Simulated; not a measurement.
Run report: Si$_{4}$C$_{4}$F, geometry relaxation (part 1 of 3)

System: Si$_{4}$C$_{4}$F (slab, 9 atoms in the cell).
Method: DFT PBE, scalar-relativistic, plane waves, PAW, PAW set soft_1, spin-polarised.

The structure derives from an entry of the Crystallography Open Database. The input holds or restrains some coordinates. Forces given for the steps count only the free coordinates. Figures and captions count atoms from 1; the log counts them from 0 in places.

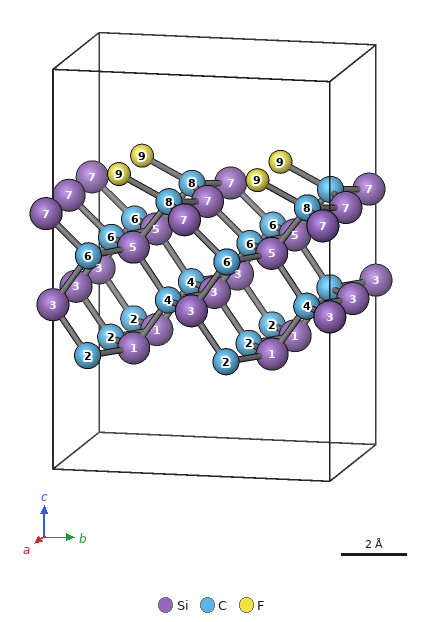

**Figure 1.** The structure as given in the input (ball-and-stick view of the 2 × 2 repeat of the cell, with the vacuum cut short, seen slightly off an axis; atoms are numbered from 1 in the order of the input). An atom can appear more than once, as a periodic image.

Input
```yaml
crystal:
  lattice:
    - [3.0967389835, 0.0, 0.0]
    - [0.0, 4.3794502696, 0.0]
    - [0.0, 0.0, 20.1332068295]
  atoms:
    - { symbol: Si, position: [0.5, 0.5, 0.198676745] }
    - { symbol: C, position: [0.0, 0.25, 0.198676745] }
    - { symbol: Si, position: [0.0, 0.0, 0.2755829977] }
    - { symbol: C, position: [0.5, 0.75, 0.2755829977] }
    - { symbol: Si, position: [0.5, 0.4971400051, 0.3554907352] }
    - { symbol: C, position: [0.0, 0.2559423864, 0.3541649037] }
    - { symbol: Si, position: [0.0, 0.9498903695, 0.41689525] }
    - { symbol: C, position: [0.5, 0.7547379437, 0.428804358] }
    - { symbol: F, position: [0.6666666667, 1.4214046103, 0.4735066257], spin: 1.0 }
basis:
  ecutwfc: 420
kpoints:
  mp_grid: { grid: [9, 6, 1] }
hamiltonian:
  xc: pbe
  pseudopotentials: { kind: paw, paw: { folder: soft_1 } }
scf:
  occupations: { method: gaussian, width: 0.05 }
output:
  forces: true
  eigenvalues: true
  populations: true
  write_density: true
  write_potential: true
  elf: true
  volumetric_format: npy
magnetization:
  spin_polarized: true
relax:
  adjacent_minimum: "off"
  f_tol: 0.025
  max_steps: 16
  constraints: [{ sites: [0, 1, 2, 3, 4, 5, 6, 7] }, { sites: [8], fix: xy }]
efield:
  axis: 3
  dipole_correction: true
  ramp_width: 0.04
```

Launch command:
```bash
dft run input.yaml --threads 2 --pin off --max-ram 6144MiB --backend cpu --events-out ev --progress --plain --runs-dir out
```

The program's output
```
Engine: dft, x86_64-unknown-linux-gnu
Pseudopotentials: kind: paw
Pseudopotential: Si, paw, valence charge 4, recommended cutoff 420 eV (normal), [file]
Pseudopotential: C, paw, valence charge 4, recommended cutoff 420 eV (normal), [file]
Pseudopotential: F, paw, valence charge 7, recommended cutoff 420 eV (normal), [file]
Functional definition: PBE
  parameter kappa = 0.804
  parameter beta = 0.06672455060314922
  exchange = pbe_x(kappa = kappa, mu = beta*pi^2/3)
  correlation = pbe_c(beta = beta)
Crystal: 9 atoms, lattice volume = 273.047 Å³
Basis set: ecut = 420 eV, 5299 PW (Γ), exchange–correlation on 48×60×270 points (8 copies of the dense FFT grid, shifted against one another)
Bands: 29, of which v1, the nominal top of the filled ones, is band 20 counted from 1 (19 counted from 0)
Symmetry: 1 space group operations
k-points: 28 of 54 (time reversal used)
Non-local potential: Si, projectors of the file, l = 0: 2, l = 1: 2, l = 2: 1
Non-local potential: C, projectors of the file, l = 0: 2, l = 1: 2, l = 2: 1
Non-local potential: F, projectors of the file, l = 0: 2, l = 1: 2, l = 2: 1
PAW form: soft (Blöchl's): semilocal exchange-correlation on the pseudo side does not see the compensation charge
PAW one-centre angular grid: Si, 110 points (default); XC on 64 Gauss nodes
PAW one-centre angular grid: C, 110 points (default); XC on 64 Gauss nodes
PAW one-centre angular grid: F, 110 points (default); XC on 64 Gauss nodes
Initial density: superposition of atomic densities (neutral atoms: chi_scale 0, normalization atom)
Starting moments: Σ|m| = 1 μB on 1 of 9 sites
Initial wavefunctions: pseudopotential atomic-orbital guess
Functional: x = pbe(κ = 0.804, μ = 0.2195149727645171), c = pbe(β = 0.06672455060314922)
SCF iter   1: F=—  HF=-4357.616367 eV  |F-HF|=—  |Δ(HF+E_count)|=         —  Δρ=4.79e-2 (↑4.43e-2 ↓4.79e-2)  dr2=2.86e1  dr2_m=6.16e-1  M=0.971 μB ∫|m|=1.007 μB  β_m=0.30  ethr=3.10e-3  p=0.000 e·Å  D=1.16e-7 V/Å  ΔV_dip=-0.00 eV  dr2_dipole=1.77e-1  V_vac-E_F(+/−)=7.72/7.72 eV  ⟨swp⟩=9.8  Hψ=11840  notcnv=0  defer=45
efield: sawtooth ramp at fractional position 0.8161 (placed from the atoms, in the widest stretch of the axis that holds none; the zero of the levels goes with the place), width 0.0400; the density the first Hamiltonian is built on has a dipole p = 0.000 e·Å; the dipole correction subtracts the counter field D = 1.16e-7 V/Å, which shifts the + side's vacuum level by -0.00 eV against the − side's; the planar-averaged density in the ramp window peaks in size at 2.1e-7 e/Å³
preconditioner: auto → LDOS  [metal: Δε(μ)=0.042 eV  Ē_g=11.579 eV  σ=0.050 eV  W_gap=0.44  n_scr=30 (ndim 8)  ℏωp=13.7 eV  f_vac=0.560  D(μ)=1.14/eV (n_scr^D=4)]
spin=Collinear: LDOS preconditioning applied to the charge; magnetization (m = ρ↑ − ρ↓) channel mixes plain (no charge-response kernel on spin).
SCF iter   2: F=—  HF=-4350.776619 eV  |F-HF|=—  |Δ(HF+E_count)|=    6.84e0  Δρ=2.33e-2 (↑2.04e-2 ↓2.33e-2)  dr2=5.43e0  dr2_m=3.81e-1  M=0.688 μB ∫|m|=0.729 μB  β_m=0.30  ethr=3.10e-3  p=-0.168 e·Å  D=-1.11e-1 V/Å  ΔV_dip=2.24 eV  dr2_dipole=8.17e-1  V_vac-E_F(+/−)=7.13/4.89 eV  ⟨swp⟩=5.6  Hψ=5042  notcnv=0  defer=230  κ⁻¹=1.0e0(r=1)
SCF iter   3: F=—  HF=-4350.087222 eV  |F-HF|=—  |Δ(HF+E_count)|=   6.89e-1  Δρ=1.49e-2 (↑1.45e-2 ↓1.49e-2)  dr2=2.64e0  dr2_m=2.31e-1  M=0.675 μB ∫|m|=0.710 μB  β_m=0.30  ethr=3.10e-3  p=-0.146 e·Å  D=-9.68e-2 V/Å  ΔV_dip=1.95 eV  dr2_dipole=6.57e-1  V_vac-E_F(+/−)=6.70/4.75 eV  ⟨swp⟩=2.5  Hψ=2604  notcnv=0  defer=230  κ⁻¹=2.6e-2(r=2)
SCF iter   4: F=—  HF=-4349.791748 eV  |F-HF|=—  |Δ(HF+E_count)|=   2.95e-1  Δρ=9.55e-3 (↑9.55e-3 ↓7.61e-3)  dr2=4.03e-1  dr2_m=1.27e-1  M=0.656 μB ∫|m|=0.686 μB  β_m=0.30  ethr=3.10e-3  p=-0.048 e·Å  D=-3.15e-2 V/Å  ΔV_dip=0.63 eV  dr2_dipole=4.14e-2  V_vac-E_F(+/−)=5.93/5.29 eV  ⟨swp⟩=3.5  Hψ=3025  notcnv=0  defer=237  κ⁻¹=2.1e-3(r=3)
SCF iter   5: F=—  HF=-4349.769244 eV  |F-HF|=—  |Δ(HF+E_count)|=   2.25e-2  Δρ=7.11e-3 (↑7.11e-3 ↓5.68e-3)  dr2=1.08e-1  dr2_m=8.43e-2  M=0.619 μB ∫|m|=0.650 μB  β_m=0.30  ethr=1.03e-3  p=-0.085 e·Å  D=-5.65e-2 V/Å  ΔV_dip=1.14 eV  dr2_dipole=2.62e-2  V_vac-E_F(+/−)=5.95/4.81 eV  ⟨swp⟩=3.1  Hψ=2678  notcnv=0  defer=241  κ⁻¹=1.1e-3(r=4)
SCF iter   6: F=—  HF=-4349.780666 eV  |F-HF|=—  |Δ(HF+E_count)|=   1.14e-2  Δρ=4.62e-3 (↑4.62e-3 ↓4.39e-3)  dr2=1.85e-2  dr2_m=4.53e-2  M=0.631 μB ∫|m|=0.659 μB  β_m=0.30  ethr=2.76e-4  p=-0.066 e·Å  D=-4.36e-2 V/Å  ΔV_dip=0.88 eV  dr2_dipole=1.76e-4  V_vac-E_F(+/−)=5.83/4.95 eV  ⟨swp⟩=3.2  Hψ=2565  notcnv=0  defer=241  κ⁻¹=2.3e-4(r=5)
SCF iter   7: F=—  HF=-4349.790181 eV  |F-HF|=—  |Δ(HF+E_count)|=   9.51e-3  Δρ=3.53e-3 (↑3.53e-3 ↓3.35e-3)  dr2=6.48e-3  dr2_m=2.73e-2  M=0.629 μB ∫|m|=0.656 μB  β_m=1.20  ethr=4.75e-5  p=-0.064 e·Å  D=-4.22e-2 V/Å  ΔV_dip=0.85 eV  dr2_dipole=4.63e-5  V_vac-E_F(+/−)=5.76/4.91 eV  ⟨swp⟩=2.2  Hψ=2444  notcnv=0  defer=241
Mixer restart at iter 7: flushing history
spin-set hold released at iteration 7 (site moments contracting): the magnetisation degrees of freedom join the quasi-Newton model from the next iteration; the mixer history was flushed
SCF iter   8: F=—  HF=-4349.796524 eV  |F-HF|=—  |Δ(HF+E_count)|=   6.34e-3  Δρ=1.02e-3 (↑1.02e-3 ↓7.38e-4)  dr2=6.12e-3  dr2_m=3.10e-4  M=0.652 μB ∫|m|=0.679 μB  β_m=0.30  ethr=1.66e-5  p=-0.063 e·Å  D=-4.17e-2 V/Å  ΔV_dip=0.84 eV  dr2_dipole=5.30e-4  V_vac-E_F(+/−)=5.77/4.93 eV  ⟨swp⟩=2.0  Hψ=2794  notcnv=0  defer=241
density mixer auto → msr1: a metal under ldos (density of states about μ 0.86 of a free-electron gas's, 30 screened modes)
SCF iter   9: F=—  HF=-4349.799606 eV  |F-HF|=—  |Δ(HF+E_count)|=   3.08e-3  Δρ=7.80e-4 (↑7.80e-4 ↓6.30e-4)  dr2=4.16e-3  dr2_m=1.76e-4  M=0.652 μB ∫|m|=0.678 μB  β_m=0.65  ethr=1.57e-5  p=-0.063 e·Å  D=-4.15e-2 V/Å  ΔV_dip=0.83 eV  dr2_dipole=3.28e-4  V_vac-E_F(+/−)=5.76/4.93 eV  ⟨swp⟩=1.0  Hψ=1449  notcnv=0  defer=240
SCF iter  10: F=—  HF=-4349.803180 eV  |F-HF|=—  |Δ(HF+E_count)|=   3.57e-3  Δρ=2.98e-4 (↑2.49e-4 ↓2.98e-4)  dr2=4.48e-4  dr2_m=7.41e-5  M=0.654 μB ∫|m|=0.680 μB  β_m=0.83  ethr=1.07e-5  p=-0.062 e·Å  D=-4.09e-2 V/Å  ΔV_dip=0.82 eV  dr2_dipole=8.85e-6  V_vac-E_F(+/−)=5.75/4.93 eV  ⟨swp⟩=2.0  Hψ=2146  notcnv=0  defer=240
SCF iter  11: F=—  HF=-4349.803670 eV  |F-HF|=—  |Δ(HF+E_count)|=   4.91e-4  Δρ=1.77e-4 (↑1.77e-4 ↓1.36e-4)  dr2=4.01e-4  dr2_m=4.72e-5  M=0.657 μB ∫|m|=0.686 μB  β_m=0.91  ethr=1.15e-6  p=-0.061 e·Å  D=-4.04e-2 V/Å  ΔV_dip=0.81 eV  dr2_dipole=1.46e-4  V_vac-E_F(+/−)=5.74/4.93 eV  ⟨swp⟩=2.5  Hψ=2552  notcnv=0  defer=240
SCF iter  12: F=—  HF=-4349.803832 eV  |F-HF|=—  |Δ(HF+E_count)|=   1.62e-4  Δρ=1.62e-4 (↑1.62e-4 ↓1.03e-4)  dr2=2.77e-4  dr2_m=3.20e-5  M=0.662 μB ∫|m|=0.695 μB  β_m=0.96  ethr=1.03e-6  p=-0.060 e·Å  D=-4.00e-2 V/Å  ΔV_dip=0.81 eV  dr2_dipole=1.03e-4  V_vac-E_F(+/−)=5.74/4.94 eV  ⟨swp⟩=2.8  Hψ=2359  notcnv=0  defer=240
SCF iter  13: F=—  HF=-4349.804025 eV  |F-HF|=—  |Δ(HF+E_count)|=   1.93e-4  Δρ=9.04e-5 (↑9.04e-5 ↓7.83e-5)  dr2=4.94e-5  dr2_m=1.32e-5  M=0.674 μB ∫|m|=0.717 μB  β_m=0.94  ethr=7.09e-7  p=-0.059 e·Å  D=-3.92e-2 V/Å  ΔV_dip=0.79 eV  dr2_dipole=1.03e-5  V_vac-E_F(+/−)=5.74/4.95 eV  ⟨swp⟩=2.1  Hψ=2300  notcnv=0  defer=240
SCF iter  14: F=—  HF=-4349.804116 eV  |F-HF|=—  |Δ(HF+E_count)|=   9.13e-5  Δρ=4.70e-5 (↑4.65e-5 ↓4.70e-5)  dr2=4.99e-6  dr2_m=4.89e-6  M=0.682 μB ∫|m|=0.733 μB  β_m=0.97  ethr=4.01e-8  p=-0.059 e·Å  D=-3.89e-2 V/Å  ΔV_dip=0.78 eV  dr2_dipole=7.21e-7  V_vac-E_F(+/−)=5.73/4.95 eV  ⟨swp⟩=24.6  Hψ=22272  notcnv=0
SCF iter  15: F=—  HF=-4349.804153 eV  |F-HF|=—  |Δ(HF+E_count)|=   3.64e-5  Δρ=3.07e-5 (↑3.07e-5 ↓2.39e-5)  dr2=3.69e-6  dr2_m=1.40e-6  M=0.687 μB ∫|m|=0.744 μB  β_m=0.93  ethr=1.28e-8  p=-0.058 e·Å  D=-3.87e-2 V/Å  ΔV_dip=0.78 eV  dr2_dipole=1.82e-7  V_vac-E_F(+/−)=5.73/4.96 eV  ⟨swp⟩=18.3  Hψ=18763  notcnv=0
SCF iter  16: F=—  HF=-4349.804165 eV  |F-HF|=—  |Δ(HF+E_count)|=   1.22e-5  Δρ=1.21e-5 (↑1.12e-5 ↓1.21e-5)  dr2=1.31e-6  dr2_m=1.78e-7  M=0.690 μB ∫|m|=0.752 μB  β_m=0.91  ethr=9.46e-9  p=-0.058 e·Å  D=-3.85e-2 V/Å  ΔV_dip=0.78 eV  dr2_dipole=2.33e-7  V_vac-E_F(+/−)=5.73/4.96 eV  ⟨swp⟩=17.2  Hψ=17459  notcnv=0
SCF iter  17: F=-4349.804166 eV  HF=-4349.804166 eV  |F-HF|=7.46e-7  |Δ(HF+E_count)|=   9.76e-7  Δρ=7.25e-6 (↑7.25e-6 ↓6.68e-6)  dr2=3.69e-7  dr2_m=5.72e-8  M=0.691 μB ∫|m|=0.754 μB  ethr=3.36e-9  p=-0.058 e·Å  D=-3.85e-2 V/Å  ΔV_dip=0.77 eV  dr2_dipole=3.36e-8  V_vac-E_F(+/−)=5.73/4.96 eV  ⟨swp⟩=16.0  Hψ=15243  notcnv=0
SCF 1 converged in 17 iterations: F = -4349.804166 eV  dr2 = 3.69e-7
  greatest PAW one-centre occupation: 0.939 electrons in one spin orbital (limit 2), on the F atom at site 8 (counted from 0), in its partial waves of l = 0
relax step   1: F+E_penalty+E_count = -4349.80416646 eV  Δ(F+E_penalty+E_count) = +0.000e0 eV  max|allowed force component| = 8.194e-1 eV/Å  Δτ_max = 0.0000 Å  (17 SCF iters, dr2 threshold 1.56e-5 eV, accepted)
Initial density: handed on by an earlier stage of this run
Starting moments: Σ|m| = 1 μB on 1 of 9 sites; this step starts from the density that it was given
Initial wavefunctions: those handed on with the density
iter 1 solved again at ethr=3.96e-4 eV; its pass at ethr=3.10e-3 eV (dr2=1.54e-1 eV) is discarded
```

Cost: the PBE relaxation behind this (9 atoms in its input) took 87 s (wall time) on 2 threads of Intel Xeon 6975P-C (Granite Rapids), with a peak memory of 0.73 GiB. The host was shared, and the program was a development build.
